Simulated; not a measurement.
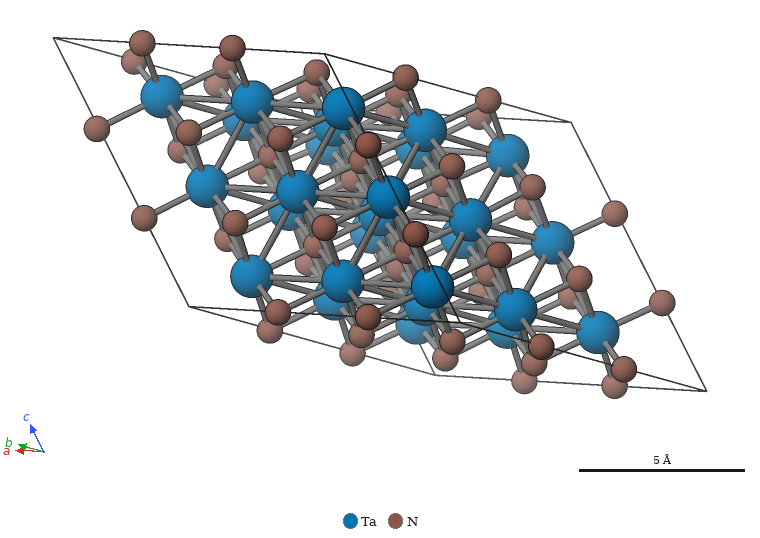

*The input geometry (ball-and-stick view of the cell of the calculation, seen at an oblique angle). An atom can appear more than once, as a periodic image.*

# Geometry relaxation of Ta27N26 (part 1 of 3)

The run: geometry relaxation of Ta27N26 (defect cell, 53 atoms in the cell). Method and program: DFT PBE, scalar-relativistic, plane waves, PAW, spin-polarised.

The structure derives from an entry of the Crystallography Open Database.

### Output
```
settings of this run that can trade accuracy for cost: output.eigenvalues: false. Do not mix this run's numbers with those of runs without the same settings; the input reference describes each key
Engine: dft, x86_64-unknown-linux-gnu
Pseudopotentials: kind: paw
Pseudopotential: Ta, paw, valence charge 13, recommended cutoff 420 eV (normal), Ta.paw
Pseudopotential: N, paw, valence charge 5, recommended cutoff 420 eV (normal), N.paw
Functional definition: PBE
  parameter kappa = 0.804
  parameter beta = 0.06672455060314922
  exchange = pbe_x(kappa = kappa, mu = beta*pi^2/3)
  correlation = pbe_c(beta = beta)
Crystal: 53 atoms, lattice volume = 558.683 Å³
Basis set: ecut = 420 eV, 10969 PW (Γ), exchange–correlation on 128×128×128 points (8 copies of the dense FFT grid, shifted against one another)
Bands: 295, of which v1, the nominal top of the filled ones, is band 241 counted from 1 (240 counted from 0)
Symmetry: 1 space group operations
Space group: P1 (ITA 1), of the structure as read, at distance tolerance 8.2e-5 Å
Magnetic group: BNS 1.1 (UNI 1), of the structure as read, at distance tolerance 8.2e-5 Å
k-points: 8
Non-local potential: Ta, projectors of the file, l = 0: 3, l = 1: 2, l = 2: 2, l = 3: 1
Non-local potential: N, projectors of the file, l = 0: 2, l = 1: 2, l = 2: 1
PAW form: soft (Blöchl's): semilocal exchange-correlation on the pseudo side does not see the compensation charge
PAW one-centre angular grid: Ta, 590 points (default); XC on 64 Gauss nodes
PAW one-centre angular grid: N, 110 points (default); XC on 64 Gauss nodes
Initial density: superposition of atomic densities (chi_scale 0.1, normalization cell, long waves kept (reshape's long-wave potential 0.17 eV rms))
Starting moments: Σ|m| = 3 μB on 6 of 53 sites
Initial wavefunctions: pseudopotential atomic-orbital guess
Functional: x = pbe(κ = 0.804, μ = 0.2195149727645171), c = pbe(β = 0.06672455060314922)
SCF iter   1: F=—  HF=-278200.613206 eV  |F-HF|=—  |Δ(HF+E_count)|=         —  Δρ=2.96e-2 (↑2.92e-2 ↓2.96e-2)  dr2=3.30e1  dr2_m=8.54e-2  M=1.514 μB ∫|m|=1.679 μB  β_m=0.30  ethr=3.10e-3  ⟨swp⟩=5.9  Hψ=17476  notcnv=0  defer=226
Mixer restart at iter 1: flushing history
preconditioner: auto → Kerker (q_TF=auto, 2.661 Å⁻¹)  [metal: Δε(μ)=0.003 eV  Ē_g=10.211 eV  σ=0.050 eV  W_gap=0.03  n_scr=168 (ndim 8)  ℏωp=25.6 eV  f_vac=0.000  D(μ)=35.72/eV (n_scr^D=338)]
spin=Collinear: Kerker preconditioning applied to the charge; magnetization (m = ρ↑ − ρ↓) channel mixes plain (no charge-response kernel on spin).
SCF iter   2: F=—  HF=-278197.800548 eV  |F-HF|=—  |Δ(HF+E_count)|=    2.81e0  Δρ=1.93e-2 (↑1.86e-2 ↓1.93e-2)  dr2=1.55e1  dr2_m=5.62e-2  M=1.102 μB ∫|m|=1.324 μB  β_m=0.52  ethr=3.10e-3  ⟨swp⟩=2.0  Hψ=6982  notcnv=0  defer=614
SCF iter   3: F=—  HF=-278197.033009 eV  |F-HF|=—  |Δ(HF+E_count)|=   7.68e-1  Δρ=7.33e-3 (↑6.72e-3 ↓7.33e-3)  dr2=3.00e0  dr2_m=1.14e-2  M=0.483 μB ∫|m|=0.716 μB  β_m=0.71  ethr=3.10e-3  ⟨swp⟩=2.4  Hψ=6333  notcnv=0  defer=707
SCF iter   4: F=—  HF=-278196.626197 eV  |F-HF|=—  |Δ(HF+E_count)|=   4.07e-1  Δρ=1.87e-3 (↑1.87e-3 ↓1.60e-3)  dr2=7.39e-2  dr2_m=7.10e-4  M=0.114 μB ∫|m|=0.216 μB  β_m=0.85  ethr=6.25e-4  ⟨swp⟩=2.8  Hψ=6113  notcnv=0  defer=700
SCF iter   5: F=—  HF=-278196.739548 eV  |F-HF|=—  |Δ(HF+E_count)|=         —  Δρ=8.66e-4 (↑8.66e-4 ↓5.36e-4)  dr2=2.02e-2  dr2_m=3.19e-4  M=0.031 μB ∫|m|=0.077 μB  β_m=0.85  ethr=1.54e-5  ⟨swp⟩=2.0  Hψ=7326  notcnv=0  defer=700
Mixer restart at iter 5: flushing history
SCF iter   6: F=—  HF=-278196.736124 eV  |F-HF|=—  |Δ(HF+E_count)|=   3.42e-3  Δρ=2.84e-4 (↑2.84e-4 ↓2.38e-4)  dr2=1.68e-3  dr2_m=4.62e-5  M=0.014 μB ∫|m|=0.035 μB  β_m=0.93  ethr=4.21e-6  ⟨swp⟩=2.0  Hψ=6274  notcnv=0  defer=705
SCF iter   7: F=—  HF=-278196.736549 eV  |F-HF|=—  |Δ(HF+E_count)|=   4.25e-4  Δρ=1.42e-4 (↑1.38e-4 ↓1.42e-4)  dr2=1.22e-3  dr2_m=3.42e-6  M=0.005 μB ∫|m|=0.012 μB  β_m=0.87  ethr=3.49e-7  ⟨swp⟩=2.0  Hψ=6846  notcnv=0  defer=705
SCF iter   8: F=—  HF=-278196.736570 eV  |F-HF|=—  |Δ(HF+E_count)|=   2.14e-5  Δρ=6.34e-5 (↑5.35e-5 ↓6.34e-5)  dr2=4.87e-4  dr2_m=1.11e-6  M=0.003 μB ∫|m|=0.007 μB  β_m=0.94  ethr=2.54e-7  ⟨swp⟩=2.0  Hψ=6099  notcnv=0  defer=705
SCF iter   9: F=—  HF=-278196.736505 eV  |F-HF|=—  |Δ(HF+E_count)|=   6.46e-5  Δρ=4.27e-5 (↑4.27e-5 ↓3.93e-5)  dr2=7.83e-5  dr2_m=5.01e-8  M=0.001 μB ∫|m|=0.001 μB  β_m=0.95  ethr=1.01e-7  ⟨swp⟩=2.0  Hψ=6284  notcnv=0  defer=705
SCF iter  10: F=—  HF=-278196.736515 eV  |F-HF|=—  |Δ(HF+E_count)|=   9.06e-6  Δρ=1.71e-5 (↑1.71e-5 ↓1.63e-5)  dr2=1.97e-5  dr2_m=2.82e-9  M=0.000 μB ∫|m|=0.000 μB  β_m=0.84  ethr=1.63e-8  ⟨swp⟩=2.0  Hψ=6365  notcnv=0  defer=705
SCF iter  11: F=-278196.736513 eV  HF=-278196.736513 eV  |F-HF|=7.54e-7  |Δ(HF+E_count)|=   1.25e-6  Δρ=3.61e-6 (↑2.42e-6 ↓3.61e-6)  dr2=8.30e-7  dr2_m=3.93e-9  M=-0.000 μB ∫|m|=0.000 μB  ethr=4.09e-9  ⟨swp⟩=2.0  Hψ=11172  notcnv=0
WARN: the starting moments were not kept: the SCF closed with an absolute magnetisation of 3.3e-4 μB, where they sum to 3 μB in size (6 sites). That is at most 0.1 of that sum. Measured as dr2_m measures the in/out step, that magnetisation stands 1.3e-9 eV from none, at or under the dr2_threshold of 6.3e-5 eV: it is no larger than a step whose dr2_m would equal this threshold. The system may hold no moment; this SCF shows only that its start led to no more than that. To try another start: raise the starting moments (crystal.atoms[].spin, magnetization.per_species, magnetization.initial_magnetization, or on a non-collinear deck that types none of these the spinor_matrix: blocks that start its atoms; where the total moment is fixed, keep their sum and leave initial_magnetization as it is; typed ones take the place of any that the run laid by itself, positive ones on a crystal's lanthanoids without a Hubbard term where scf.initial_density.shell_occupations: [] is typed) or, if the notice of its spin-set hold's release reads "site moments contracting" or "site moments show no strong build", lengthen the hold (scf.mixing.spin_hold: { on: { confirm: 4 } }). Each may lead to a state that holds a moment. A second SCF, from the converged charge density, with the starting moments and any scf.initial_density.shell_occupations laid on it anew, would have followed, and was not run: the deck does not ask for one (magnetization.retry_lost_moments is false, the default). To let it run, set magnetization.retry_lost_moments: true and run the deck again, where that key's refused combinations let it; where memory then withholds it, that run's warning says so.
SCF 1 converged in 11 iterations: F = -278196.736513 eV  dr2 = 8.30e-7
  greatest PAW one-centre occupation: 0.999 electrons in one spin orbital (limit 2), on the Ta atom at site 8 (counted from 0), in its partial waves of l = 0
relax step   1: F+E_penalty+E_count = -278196.73651251 eV  Δ(F+E_penalty+E_count) = +0.000e0 eV  max|allowed force component| = 1.822e0 eV/Å  Δτ_max = 0.0000 Å  (11 SCF iters, dr2 threshold 6.25e-5 eV, accepted)
Initial density: handed on by an earlier stage of this run
Starting moments: Σ|m| = 3 μB on 6 of 53 sites; this step starts from the density that it was given
Initial wavefunctions: those handed on with the density
iter 1 solved again at ethr=1.31e-3 eV; its pass at ethr=3.10e-3 eV (dr2=6.29e0 eV) is discarded
SCF iter   1: F=—  HF=-278198.757561 eV  |F-HF|=—  |Δ(HF+E_count)|=         —  Δρ=8.06e-3 (↑6.96e-3 ↓8.06e-3)  dr2=6.31e0  dr2_m=1.68e-2  M=-0.002 μB ∫|m|=0.081 μB  β_m=0.30  ethr=1.31e-3  ⟨swp⟩=1.0  Hψ=16570  notcnv=0  defer=227
preconditioner: auto → Kerker (q_TF=auto, 2.661 Å⁻¹)  [metal: Δε(μ)=0.013 eV  Ē_g=9.714 eV  σ=0.050 eV  W_gap=0.15  n_scr=168 (ndim 8)  ℏωp=25.6 eV  f_vac=0.000  D(μ)=29.35/eV (n_scr^D=282)]
spin=Collinear: Kerker preconditioning applied to the charge; magnetization (m = ρ↑ − ρ↓) channel mixes plain (no charge-response kernel on spin).
SCF iter   2: F=—  HF=-278198.512664 eV  |F-HF|=—  |Δ(HF+E_count)|=   2.45e-1  Δρ=5.95e-3 (↑5.15e-3 ↓5.95e-3)  dr2=3.92e0  dr2_m=8.96e-3  M=-0.001 μB ∫|m|=0.062 μB  β_m=0.65  ethr=1.31e-3  ⟨swp⟩=1.0  Hψ=4720  notcnv=0  defer=365
SCF iter   3: F=—  HF=-278197.913389 eV  |F-HF|=—  |Δ(HF+E_count)|=   5.99e-1  Δρ=1.44e-3 (↑1.43e-3 ↓1.44e-3)  dr2=7.42e-2  dr2_m=3.48e-5  M=-0.000 μB ∫|m|=0.005 μB  β_m=0.64  ethr=8.14e-4  ⟨swp⟩=2.5  Hψ=6128  notcnv=0  defer=676
SCF iter   4: F=—  HF=-278197.955549 eV  |F-HF|=—  |Δ(HF+E_count)|=   4.22e-2  Δρ=8.57e-4 (↑8.35e-4 ↓8.57e-4)  dr2=3.21e-2  dr2_m=3.24e-5  M=-0.000 μB ∫|m|=0.003 μB  β_m=0.82  ethr=1.54e-5  ⟨swp⟩=2.0  Hψ=6957  notcnv=0  defer=676
SCF iter   5: F=—  HF=-278197.966365 eV  |F-HF|=—  |Δ(HF+E_count)|=   1.08e-2  Δρ=3.41e-4 (↑3.33e-4 ↓3.41e-4)  dr2=4.03e-3  dr2_m=4.32e-6  M=-0.000 μB ∫|m|=0.002 μB  β_m=0.80  ethr=6.68e-6  ⟨swp⟩=2.0  Hψ=6370  notcnv=0  defer=676
SCF iter   6: F=—  HF=-278197.965618 eV  |F-HF|=—  |Δ(HF+E_count)|=   7.47e-4  Δρ=9.34e-5 (↑9.28e-5 ↓9.34e-5)  dr2=8.53e-4  dr2_m=1.05e-7  M=-0.000 μB ∫|m|=0.001 μB  β_m=0.80  ethr=8.38e-7  ⟨swp⟩=2.0  Hψ=6725  notcnv=0  defer=682
SCF iter   7: F=—  HF=-278197.965622 eV  |F-HF|=—  |Δ(HF+E_count)|=   4.33e-6  Δρ=3.40e-5 (↑3.30e-5 ↓3.40e-5)  dr2=6.44e-5  dr2_m=1.04e-7  M=-0.000 μB ∫|m|=0.000 μB  β_m=0.90  ethr=1.77e-7  ⟨swp⟩=2.0  Hψ=5610  notcnv=0  defer=682
SCF iter   8: F=-278197.965618 eV  HF=-278197.965622 eV  |F-HF|=4.46e-6  |Δ(HF+E_count)|=   2.35e-7  Δρ=9.17e-6 (↑9.15e-6 ↓9.17e-6)  dr2=5.12e-6  dr2_m=1.32e-10  M=-0.000 μB ∫|m|=0.000 μB  ethr=1.34e-8  ⟨swp⟩=2.0  Hψ=12546  notcnv=0
the starting moments were not kept: the SCF closed with an absolute magnetisation of 4.4e-5 μB, where they sum to 3 μB in size (6 sites). That is at most 0.1 of that sum. Measured as dr2_m measures the in/out step, that magnetisation stands 2.0e-11 eV from none, at or under the dr2_threshold of 1.0e-4 eV: it is no larger than a step whose dr2_m would equal this threshold.
SCF 2 converged in 8 iterations: F = -278197.965618 eV  dr2 = 5.12e-6
relax step   2: F+E_penalty+E_count = -278197.96561751 eV  Δ(F+E_penalty+E_count) = -1.229e0 eV  max|allowed force component| = 1.078e0 eV/Å  Δτ_max = 0.1362 Å  (8 SCF iters, dr2 threshold 1.00e-4 eV, accepted)
[... from here on the SCF iterations and repeated set-up lines of each step are left out, up to the last step ...]
SCF 3 converged in 8 iterations: F = -278198.222335 eV  dr2 = 1.06e-5
relax step   3: F+E_penalty+E_count = -278198.22233471 eV  Δ(F+E_penalty+E_count) = -2.567e-1 eV  max|allowed force component| = 3.624e0 eV/Å  Δτ_max = 0.1951 Å  (8 SCF iters, dr2 threshold 7.27e-5 eV, accepted)
SCF 4 converged in 7 iterations: F = -278199.317260 eV  dr2 = 4.70e-5
relax step   4: F+E_penalty+E_count = -278199.31726015 eV  Δ(F+E_penalty+E_count) = -1.095e0 eV  max|allowed force component| = 1.154e0 eV/Å  Δτ_max = 0.0835 Å  (7 SCF iters, dr2 threshold 1.00e-4 eV, accepted)
SCF 5 converged in 8 iterations: F = -278199.709286 eV  dr2 = 7.12e-6
relax step   5: F+E_penalty+E_count = -278199.70928637 eV  Δ(F+E_penalty+E_count) = -3.920e-1 eV  max|allowed force component| = 8.640e-1 eV/Å  Δτ_max = 0.1489 Å  (8 SCF iters, dr2 threshold 1.00e-4 eV, accepted)
SCF 6 converged in 8 iterations: F = -278199.988052 eV  dr2 = 2.60e-5
relax step   6: F+E_penalty+E_count = -278199.98805229 eV  Δ(F+E_penalty+E_count) = -2.788e-1 eV  max|allowed force component| = 5.550e-1 eV/Å  Δτ_max = 0.0640 Å  (8 SCF iters, dr2 threshold 7.57e-5 eV, accepted)
SCF 7 converged in 10 iterations: F = -278200.041133 eV  dr2 = 8.33e-5
relax step   7: F+E_penalty+E_count = -278200.04113265 eV  Δ(F+E_penalty+E_count) = -5.308e-2 eV  max|allowed force component| = 4.393e-1 eV/Å  Δτ_max = 0.1773 Å  (10 SCF iters, dr2 threshold 1.00e-4 eV, accepted)
SCF 8 converged in 9 iterations: F = -278200.213005 eV  dr2 = 7.13e-5
relax step   8: F+E_penalty+E_count = -278200.21300497 eV  Δ(F+E_penalty+E_count) = -1.719e-1 eV  max|allowed force component| = 2.205e-1 eV/Å  Δτ_max = 0.1562 Å  (9 SCF iters, dr2 threshold 7.96e-5 eV, accepted)
SCF 9 converged in 8 iterations: F = -278200.251048 eV  dr2 = 7.91e-6
relax step   9: F+E_penalty+E_count = -278200.25104795 eV  Δ(F+E_penalty+E_count) = -3.804e-2 eV  max|allowed force component| = 9.227e-2 eV/Å  Δτ_max = 0.0659 Å  (8 SCF iters, dr2 threshold 1.23e-5 eV, accepted)
SCF 10 converged in 11 iterations: F = -278200.257410 eV  dr2 = 2.82e-8
relax step  10: F+E_penalty+E_count = -278200.25741025 eV  Δ(F+E_penalty+E_count) = -6.362e-3 eV  max|allowed force component| = 5.728e-2 eV/Å  Δτ_max = 0.0280 Å  (11 SCF iters, accepted)
SCF iter   1: F=—  HF=-278200.262835 eV  |F-HF|=—  |Δ(HF+E_count)|=         —  Δρ=7.44e-4 (↑7.35e-4 ↓7.44e-4)  dr2=3.03e-2  dr2_m=1.71e-5  M=0.000 μB ∫|m|=0.002 μB  β_m=0.65  ethr=7.89e-5  ⟨swp⟩=2.1  Hψ=7178  notcnv=0  defer=774
preconditioner: auto → Kerker (q_TF=auto, 2.386 Å⁻¹)  [metal: Δε(μ)=0.007 eV  Ē_g=9.692 eV  σ=0.050 eV  W_gap=0.08  n_scr=136 (ndim 8)  ℏωp=25.6 eV  f_vac=0.000  D(μ)=15.87/eV (n_scr^D=112)]
spin=Collinear: Kerker preconditioning applied to the charge; magnetization (m = ρ↑ − ρ↓) channel mixes plain (no charge-response kernel on spin).
SCF iter   2: F=—  HF=-278200.259739 eV  |F-HF|=—  |Δ(HF+E_count)|=   3.10e-3  Δρ=3.05e-4 (↑3.01e-4 ↓3.05e-4)  dr2=3.21e-3  dr2_m=2.98e-6  M=0.000 μB ∫|m|=0.001 μB  β_m=0.58  ethr=6.31e-6  ⟨swp⟩=1.9  Hψ=5696  notcnv=0  defer=774
SCF iter   3: F=—  HF=-278200.258987 eV  |F-HF|=—  |Δ(HF+E_count)|=   7.52e-4  Δρ=1.21e-4 (↑1.20e-4 ↓1.21e-4)  dr2=7.80e-4  dr2_m=3.08e-7  M=-0.000 μB ∫|m|=0.000 μB  β_m=0.69  ethr=6.68e-7  ⟨swp⟩=2.0  Hψ=6142  notcnv=0  defer=774
SCF iter   4: F=—  HF=-278200.258790 eV  |F-HF|=—  |Δ(HF+E_count)|=   1.98e-4  Δρ=3.27e-5 (↑3.24e-5 ↓3.27e-5)  dr2=2.58e-5  dr2_m=1.59e-8  M=-0.000 μB ∫|m|=0.000 μB  β_m=0.80  ethr=1.62e-7  ⟨swp⟩=2.0  Hψ=7250  notcnv=0  defer=774
SCF iter   5: F=—  HF=-278200.258789 eV  |F-HF|=—  |Δ(HF+E_count)|=   2.29e-7  Δρ=1.36e-5 (↑1.36e-5 ↓1.36e-5)  dr2=4.84e-6  dr2_m=1.63e-9  M=-0.000 μB ∫|m|=0.000 μB  β_m=0.78  ethr=5.37e-9  ⟨swp⟩=2.0  Hψ=6840  notcnv=0  defer=774
SCF iter   6: F=—  HF=-278200.258793 eV  |F-HF|=—  |Δ(HF+E_count)|=   3.82e-6  Δρ=5.82e-6 (↑5.82e-6 ↓5.82e-6)  dr2=2.31e-6  dr2_m=3.34e-11  M=-0.000 μB ∫|m|=0.000 μB  β_m=0.89  ethr=1.01e-9  ⟨swp⟩=2.0  Hψ=6844  notcnv=0  defer=774
SCF iter   7: F=—  HF=-278200.258795 eV  |F-HF|=—  |Δ(HF+E_count)|=   1.56e-6  Δρ=3.79e-6 (↑3.79e-6 ↓3.79e-6)  dr2=1.29e-6  dr2_m=3.44e-12  M=-0.000 μB ∫|m|=0.000 μB  β_m=0.94  ethr=4.81e-10  ⟨swp⟩=2.0  Hψ=6354  notcnv=0  defer=774
SCF iter   8: F=—  HF=-278200.258794 eV  |F-HF|=—  |Δ(HF+E_count)|=   5.65e-7  Δρ=2.19e-6 (↑2.19e-6 ↓2.19e-6)  dr2=2.04e-7  dr2_m=4.79e-12  M=0.000 μB ∫|m|=0.000 μB  β_m=0.88  ethr=2.69e-10  ⟨swp⟩=3.0  Hψ=7036  notcnv=0  defer=774
SCF iter   9: F=—  HF=-278200.258795 eV  |F-HF|=—  |Δ(HF+E_count)|=   3.95e-7  Δρ=7.47e-7 (↑7.47e-7 ↓7.47e-7)  dr2=3.72e-8  dr2_m=3.72e-13  M=-0.000 μB ∫|m|=0.000 μB  β_m=0.94  ethr=4.23e-11  ⟨swp⟩=2.1  Hψ=7013  notcnv=0  defer=774
SCF iter  10: F=-278200.258795 eV  HF=-278200.258795 eV  |F-HF|=2.10e-8  |Δ(HF+E_count)|=   5.52e-8  Δρ=5.08e-7 (↑5.08e-7 ↓5.08e-7)  dr2=2.24e-8  dr2_m=1.05e-14  M=-0.000 μB ∫|m|=0.000 μB  ethr=7.74e-12  ⟨swp⟩=1.9  Hψ=13240  notcnv=0
the starting moments were not kept: the SCF closed with an absolute magnetisation of 3.0e-7 μB, where they sum to 3 μB in size (6 sites). That is at most 0.1 of that sum. Measured as dr2_m measures the in/out step, that magnetisation stands 9.3e-16 eV from none, at or under the dr2_threshold of 1.0e-7 eV: it is no larger than a step whose dr2_m would equal this threshold.
SCF 11 converged in 10 iterations: F = -278200.258795 eV  dr2 = 2.24e-8
relax step  11: F+E_penalty+E_count = -278200.25879468 eV  Δ(F+E_penalty+E_count) = -1.384e-3 eV  max|allowed force component| = 2.001e-2 eV/Å  Δτ_max = 0.0131 Å  (10 SCF iters, accepted)
```

Timing: the run behind this (53 atoms in its input) took 6 min (wall time) on 8 threads of AMD EPYC 7R43 (Zen 3), with a peak memory of 6.3 GiB. Command: `dft run input.yaml --threads 8 --pin off --max-ram 16384MiB --backend cpu --events-out ev --progress --plain --runs-dir out`. The host was shared, so the time is rough. The program was a development build.
